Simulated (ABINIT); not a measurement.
## MgO (Fm-3m): making up for missing bands

Can a closure trick stand in for empty bands in GW on MgO (Fm-3m)?

Program: ABINIT 10.8.3. Level of theory: PBE and many-body steps on it, plane waves. Results are calculated unless marked as measured.

### Step 1. Set-up

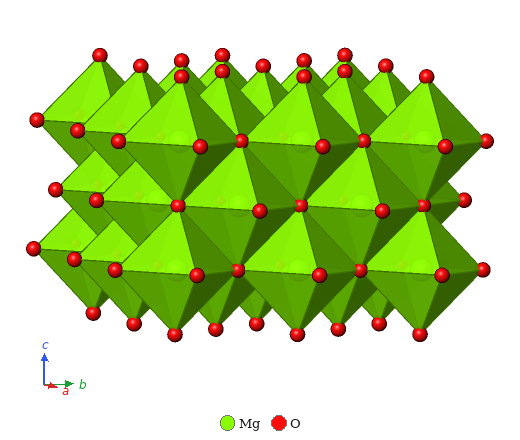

The cell as given, slightly off an axis (magnesium green, oxygen red). 2×2×1 cells are drawn. This picture shows the conventional cell, with its axes. Some periodic images of atoms are drawn too.

The cell and positions are those that the Materials Project relaxed with its own functionals (PBE, PBE+U or r2SCAN), kept fixed.

### Step 2. Empty states on the mesh, 6×6×6 mesh, 171 bands

This step: ABINIT 10.8.3; DFT, PBE, plane waves, norm-conserving pseudopotentials.

The sums over transitions need many empty states on a uniform mesh; this step solves for them.

The input, run.abi:

```
acell 3*1.0 Angstrom
rprim 
  -0.000000000000 2.097001392700 2.097001392700
  2.097001392700 -0.000000000000 2.097001392700
  2.097001392700 2.097001392700 -0.000000000000
ntypat 2
znucl 12 8
natom 2
typat 1 2
xred 
  0.000000000000 0.000000000000 0.000000000000
  0.500000000000 0.500000000000 0.500000000000
pp_dirpath "pseudos"
pseudos "Mg.upf, O.upf"
ecut 38
ngkpt 6 6 6
nshiftk 1
shiftk 0 0 0
kptopt 1
chksymbreak 0
irdden 1
istwfk *1
nband 171
prtvol 0
optdriver 6
gwr_task "HDIAGO"
paral_kgb 0
occopt 1
indata_prefix "in"
outdata_prefix "out"
tmpdata_prefix "tmp"
```

Launch:

```sh
$ OMP_NUM_THREADS=1 mpirun -n 4 abinit run.abi > log
```

Log:

```text
.Version 10.8.3 of ABINIT. v10.8.2 released Aug 2026.

 Symmetries : space group Fm -3 m (#225); Bravais cF (face-center cubic)
[... echo of the input left out ...]
== DATASET  1 ==================================================================
-   mpi_nproc: 4, omp_nthreads: 1 (-1 if OMP is not activated)

--- !DatasetInfo
iteration_state: {dtset: 1, }
dimensions: {natom: 2, nkpt: 16, mband: 171, nsppol: 1, nspinor: 1, nspden: 1, mpw: 1411, }
cutoff_energies: {ecut:  38.0, pawecutdg:  -1.0, }
[...]
Direct band gap semiconductor
 Fundamental gap:     4.895 (eV)
   VBM:     4.841 (eV) at k: [ 0.0000E+00,  0.0000E+00,  0.0000E+00]
   CBM:     9.736 (eV) at k: [ 0.0000E+00,  0.0000E+00,  0.0000E+00]
 Direct gap:         4.895 (eV) at k: [ 0.0000E+00,  0.0000E+00,  0.0000E+00]

== END DATASET(S) ==============================================================
================================================================================

 -outvars: echo values of variables after computation  --------
           etotal      0.0000000000E+00
            nband         171
             nkpt          16
          spgroup         225
 [... the other variables as echoed above ...]

 Calculation completed.
```

Run time: 11 s. Hardware: 4 MPI ranks of Arm Neoverse V1, shared host; peak memory 0.68 GiB.

Numbers from this step:

```yaml
gap: 4.895 eV
k_of_the_valence_top: 0, 0, 0
k_of_the_conduction_bottom: 0, 0, 0
least_direct_gap: 4.895 eV
k_points_computed: 16
lowest_point_of_the_top_converged_band_above_the_valence_top: 218.9456 eV
```

On this mesh the gap is 4.895 eV.

The density comes from a self-consistent run that is not shown.

### Step 3. Screening, 6×6×6 mesh, 163 bands, screening to 304.8 eV

The RPA dielectric matrix is built and inverted for each q.

This step: RPA screening on PBE, plane waves, norm-conserving pseudopotentials.

run.abi: that of step 2 with these lines changed.

```diff
@@ -20,10 +20,11 @@
 chksymbreak 0
-irdden 1
 istwfk *1
-nband 171
-prtvol 0
-optdriver 6
-gwr_task "HDIAGO"
-paral_kgb 0
 occopt 1
+irdwfk 1
+optdriver 3
+nband 163
+ecuteps 11.2
+inclvkb 2
+awtr 1
+symchi 1
 indata_prefix "in"
```

Log:

```text
.Version 10.8.3 of ABINIT. v10.8.2 released Aug 2026.

 Symmetries : space group Fm -3 m (#225); Bravais cF (face-center cubic)
[... echo of the input left out ...]
== DATASET  1 ==================================================================
-   mpi_nproc: 4, omp_nthreads: 1 (-1 if OMP is not activated)

--- !DatasetInfo
iteration_state: {dtset: 1, }
dimensions: {natom: 2, nkpt: 16, mband: 163, nsppol: 1, nspinor: 1, nspden: 1, mpw: 1411, }
cutoff_energies: {ecut:  38.0, pawecutdg:  -1.0, }
electrons: {nelect:   1.60000000E+01, charge:   0.00000000E+00, occopt:   1.00000000E+00, tsmear:   1.00000000E-02, }

 SCREENING: Calculation of the susceptibility and dielectric matrices

 Based on a program developped by R.W. Godby, V. Olevano, G. Onida, and L. Reining.
 Incorporated in ABINIT by V. Olevano, G.-M. Rignanese, and M. Torrent.
.Using double precision arithmetic ; gwpc =  8

[... cell and pseudopotentials left out ...]
--------------------------------------------------------------------------------

 ==== K-mesh for the wavefunctions ====
 Number of points in the irreducible wedge :    16
[... list of points left out ...]
 Together with 48 symmetry operations and time-reversal symmetry
 yields   216 points in the full Brillouin Zone.

 ==== Q-mesh for the screening function ====
 Number of points in the irreducible wedge :    16
[... list of points left out ...]
 Together with 48 symmetry operations and time-reversal symmetry
 yields   216 points in the full Brillouin Zone.

 setmesh: FFT mesh size selected  =    24x   24x   24
          total number of points  =        13824

 vcoul_init : cutoff-mode = AUXILIARY_FUNCTION
 q-points for optical limit:   1
     1)      0.000010    0.000020    0.000030

- screening: taking advantage of time-reversal symmetry
- Maximum band index for partially occupied states nbvw = 8
- Remaining bands to be divided among processors   nbcw = 155
- Number of bands treated by each node ~38

 Number of electrons calculated from density =   16.0000; Expected =   16.0000
 average of density, n =  0.128557
 r_s =    1.2291
 omega_plasma =   34.5863 [eV]

 calculating chi0 at frequencies [eV] :
  1    0.000000E+00    0.000000E+00
  2    0.000000E+00    3.458631E+01

--------------------------------------------------------------------------------
  q-point number  1        q = ( 0.000000, 0.000000, 0.000000) [r.l.u.]
--------------------------------------------------------------------------------
[... chi0 elements left out ...]
 For q-point:  0.000010 0.000020 0.000030
  dielectric constant =   3.0176
  dielectric constant without local fields =   3.2383

  Average fulfillment of the sum rule on Im[epsilon] for q-point    1 :     86.14  [%]
[... wings left out ...]
  q-point number  2        q = ( 0.166667, 0.000000, 0.000000) [r.l.u.]
--------------------------------------------------------------------------------
[... chi0 elements left out ...]
  Average fulfillment of the sum rule on Im[epsilon] for q-point    2 :     97.25  [%]

 [... 14 further q-points ...]
```

It took 2.5 min on 4 MPI ranks; peak memory 1.1 GiB; 9.9 min of CPU time.

Numbers from this step:

```
ε∞ with local fields, on this mesh, along the program's q direction : 3.018
the same without local fields                                       : 3.238
plasma frequency                                                    : 34.59 eV
plane waves in the screening matrix                                 : 229
```

Local fields lower ε∞ by 7 %.

### Step 4. 163 bands

The self-energy is evaluated for the states that the input lists, and the levels follow from it, in one-shot runs by the linearised quasiparticle equation.

This step: G0W0 on PBE, plane waves, norm-conserving pseudopotentials.

run.abi: that of step 3 with these lines changed.

```diff
@@ -23,8 +23,15 @@
 irdwfk 1
-optdriver 3
+optdriver 4
 nband 163
+gwcalctyp 0
+ecutsigx 38
+symsigma 1
+nkptgw 1
+kptgw 
+  0.0000000000 0.0000000000 0.0000000000
+bdgw 
+  6 12
 ecuteps 11.2
-inclvkb 2
-awtr 1
-symchi 1
+irdscr 1
+ppmodel 1
 indata_prefix "in"
```

Log:

```text
.Version 10.8.3 of ABINIT. v10.8.2 released Aug 2026.

 Symmetries : space group Fm -3 m (#225); Bravais cF (face-center cubic)
[... echo of the input left out ...]
== DATASET  1 ==================================================================
-   mpi_nproc: 4, omp_nthreads: 1 (-1 if OMP is not activated)

--- !DatasetInfo
iteration_state: {dtset: 1, }
dimensions: {natom: 2, nkpt: 16, mband: 163, nsppol: 1, nspinor: 1, nspden: 1, mpw: 1411, }
cutoff_energies: {ecut:  38.0, pawecutdg:  -1.0, }
electrons: {nelect:   1.60000000E+01, charge:   0.00000000E+00, occopt:   1.00000000E+00, tsmear:   1.00000000E-02, }

 SIGMA: Calculation of the GW corrections

 Based on a program developped by R.W. Godby, V. Olevano, G. Onida, and L. Reining.
 Incorporated in ABINIT by V. Olevano, G.-M. Rignanese, and M. Torrent.
.Using double precision arithmetic ; gwpc =  8

[... cell and pseudopotentials left out ...]
--------------------------------------------------------------------------------

 ==== K-mesh for the wavefunctions ====
 Number of points in the irreducible wedge :    16
[... list of points left out ...]
 Together with 48 symmetry operations and time-reversal symmetry
 yields   216 points in the full Brillouin Zone.

 ==== Q-mesh for screening function ====
 Number of points in the irreducible wedge :    16
[... list of points left out ...]
 Together with 48 symmetry operations and time-reversal symmetry
 yields   216 points in the full Brillouin Zone.

 vcoul_init : cutoff-mode = AUXILIARY_FUNCTION
 q-points for optical limit:   1
     1)      0.000010    0.000020    0.000030
 setmesh: FFT mesh size selected  =    32x   32x   32
          total number of points  =        32768

 Number of electrons calculated from density =   16.0000; Expected =   16.0000
 average of density, n =  0.128557
 r_s =    1.2291
 omega_plasma =   34.5863 [eV]

 === KS Band Gaps ===
  >>>> For spin  1
   Minimum direct gap =   4.8948 [eV], located at k-point      :   0.0000  0.0000  0.0000
   Fundamental gap    =   4.8948 [eV], Top of valence bands at :   0.0000  0.0000  0.0000
                                       Bottom of conduction at :   0.0000  0.0000  0.0000
 SIGMA fundamental parameters:
 PLASMON POLE MODEL  1
 number of plane-waves for SigmaX                 1411
 number of plane-waves for SigmaC and W            229
 number of plane-waves for wavefunctions          1411
 number of bands                                   163
 number of independent spin polarizations            1
 number of spinorial components                      1
 number of k-points in IBZ                          16
 number of q-points in IBZ                          16
 number of symmetry operations                      48
 number of k-points in BZ                          216
 number of q-points in BZ                          216
 number of frequencies for dSigma/dE                 9
 frequency step for dSigma/dE [eV]                0.25
 number of omega for Sigma on real axis              0
 max omega for Sigma on real axis  [eV]           0.00
 zcut for avoiding poles [eV]                     0.10

 EPSILON^-1 parameters (SCR file):
 dimension of the eps^-1 matrix on file            229
 dimension of the eps^-1 matrix used               229
 number of plane-waves for wavefunctions          1411
 number of bands                                   163
 number of q-points in IBZ                          16
 number of frequencies                               2
 number of real frequencies                          1
 number of imag frequencies                          1

 matrix elements of self-energy operator (all in [eV])

 Perturbative Calculation

--- !SelfEnergy_ee
iteration_state: {dtset: 1, }
kpoint     : [   0.000,    0.000,    0.000, ]
spin       : 1
KS_gap     :    4.895
QP_gap     :    7.269
Delta_QP_KS:    2.374
data: !SigmaeeData |
     Band     E0 <VxcDFT>   SigX SigC(E0)      Z dSigC/dE  Sig(E)    E-E0       E
        6   4.841 -20.153 -25.631   3.575   0.807  -0.239 -21.689  -1.535   3.306
        7   4.841 -20.153 -25.631   3.575   0.807  -0.239 -21.689  -1.535   3.306
        8   4.841 -20.153 -25.631   3.575   0.807  -0.239 -21.689  -1.535   3.306
        9   9.736 -13.562  -8.944  -3.637   0.855  -0.170 -12.723   0.838  10.574
       10  20.877  -9.643  -3.728  -4.681   0.862  -0.160  -8.579   1.064  21.941
       11  20.877  -9.643  -3.728  -4.681   0.862  -0.160  -8.579   1.064  21.941
       12  20.877  -9.643  -3.728  -4.681   0.862  -0.160  -8.579   1.064  21.941

== END DATASET(S) ==============================================================
================================================================================

 -outvars: echo values of variables after computation  --------
           etotal      0.0000000000E+00
            nband         163
             nkpt          16
          spgroup         225
 [... the other variables as echoed above ...]

 Calculation completed.
```

It took 14 s on 4 MPI ranks; peak memory 1 GiB.

Numbers from this step:

| Property | Result |
| --- | --- |
| G0W0 gap on the points computed | 7.268 eV |
| starting gap on the mesh | 4.895 eV |
| k of the valence top | 0, 0, 0 |
| k of the conduction bottom | 0, 0, 0 |
| Z at the valence top | 0.807 |
| Z at the conduction bottom | 0.855 |
| least direct G0W0 gap on the computed points | 7.268 eV |

The gap on the mesh goes from 4.89 eV to 7.27 eV, a correction of +2.37 eV.

### Step 5. Screening, 6×6×6 mesh, 21 bands, screening to 304.8 eV

This step: RPA screening on PBE, plane waves, norm-conserving pseudopotentials.

run.abi: that of step 4 with these lines changed.

```diff
@@ -23,15 +23,8 @@
 irdwfk 1
-optdriver 4
-nband 163
-gwcalctyp 0
-ecutsigx 38
-symsigma 1
-nkptgw 1
-kptgw 
-  0.0000000000 0.0000000000 0.0000000000
-bdgw 
-  6 12
+optdriver 3
+nband 21
 ecuteps 11.2
-irdscr 1
-ppmodel 1
+inclvkb 2
+awtr 1
+symchi 1
 indata_prefix "in"
```

Log:

```text
.Version 10.8.3 of ABINIT. v10.8.2 released Aug 2026.

 Symmetries : space group Fm -3 m (#225); Bravais cF (face-center cubic)
[... echo of the input left out ...]
== DATASET  1 ==================================================================
-   mpi_nproc: 4, omp_nthreads: 1 (-1 if OMP is not activated)

--- !DatasetInfo
iteration_state: {dtset: 1, }
dimensions: {natom: 2, nkpt: 16, mband: 21, nsppol: 1, nspinor: 1, nspden: 1, mpw: 1411, }
cutoff_energies: {ecut:  38.0, pawecutdg:  -1.0, }
electrons: {nelect:   1.60000000E+01, charge:   0.00000000E+00, occopt:   1.00000000E+00, tsmear:   1.00000000E-02, }

 SCREENING: Calculation of the susceptibility and dielectric matrices

 Based on a program developped by R.W. Godby, V. Olevano, G. Onida, and L. Reining.
 Incorporated in ABINIT by V. Olevano, G.-M. Rignanese, and M. Torrent.
.Using double precision arithmetic ; gwpc =  8

[... cell and pseudopotentials left out ...]
--------------------------------------------------------------------------------

 ==== K-mesh for the wavefunctions ====
 Number of points in the irreducible wedge :    16
[... list of points left out ...]
 Together with 48 symmetry operations and time-reversal symmetry
 yields   216 points in the full Brillouin Zone.

 ==== Q-mesh for the screening function ====
 Number of points in the irreducible wedge :    16
[... list of points left out ...]
 Together with 48 symmetry operations and time-reversal symmetry
 yields   216 points in the full Brillouin Zone.

 setmesh: FFT mesh size selected  =    24x   24x   24
          total number of points  =        13824

 vcoul_init : cutoff-mode = AUXILIARY_FUNCTION
 q-points for optical limit:   1
     1)      0.000010    0.000020    0.000030

- screening: taking advantage of time-reversal symmetry
- Maximum band index for partially occupied states nbvw = 8
- Remaining bands to be divided among processors   nbcw = 13
- Number of bands treated by each node ~3

 Number of electrons calculated from density =   16.0000; Expected =   16.0000
 average of density, n =  0.128557
 r_s =    1.2291
 omega_plasma =   34.5863 [eV]

 calculating chi0 at frequencies [eV] :
  1    0.000000E+00    0.000000E+00
  2    0.000000E+00    3.458631E+01

--------------------------------------------------------------------------------
  q-point number  1        q = ( 0.000000, 0.000000, 0.000000) [r.l.u.]
--------------------------------------------------------------------------------
[... chi0 elements left out ...]
 For q-point:  0.000010 0.000020 0.000030
  dielectric constant =   2.9688
  dielectric constant without local fields =   3.1781

  Average fulfillment of the sum rule on Im[epsilon] for q-point    1 :     18.89  [%]
[... wings left out ...]
  q-point number  2        q = ( 0.166667, 0.000000, 0.000000) [r.l.u.]
--------------------------------------------------------------------------------
[... chi0 elements left out ...]
  Average fulfillment of the sum rule on Im[epsilon] for q-point    2 :     43.50  [%]

 [... 14 further q-points ...]
```

Elapsed: 17 s, on 4 MPI ranks; peak memory 0.48 GiB.

Numbers from this step:

```
ε∞ with local fields, on this mesh, along the program's q direction : 2.969
the same without local fields                                       : 3.178
plasma frequency                                                    : 34.59 eV
plane waves in the screening matrix                                 : 229
```

[end of part 1 of 2]

[Paths, hosts, dates, memory and timing lines, banners, echoed tables and standing remarks are left out of the program output.]

[Logs are printed without paths, hosts, clocks, repeated set-up lines and the standing remarks that a program may print on its own settings, such as how far it seeks lower states.]

[Runs of the session that timed out or met a known fault of the program may be left out.]

[Hosts, paths, dates, database ids (printed as entryN), source tags and the programs' standing remarks are cut or masked in the printed files.]

[G0W0 gaps are taken among the corrected bands and points alone; a level outside them can change the order at an edge.]

[Where the unnamed code stands beside ABINIT at settings called matched, ABINIT's density can come from a denser mesh and the files from another edition; pairs whose starting gaps differed by over 0.03 eV were left out, so agreement reads better than it is.]
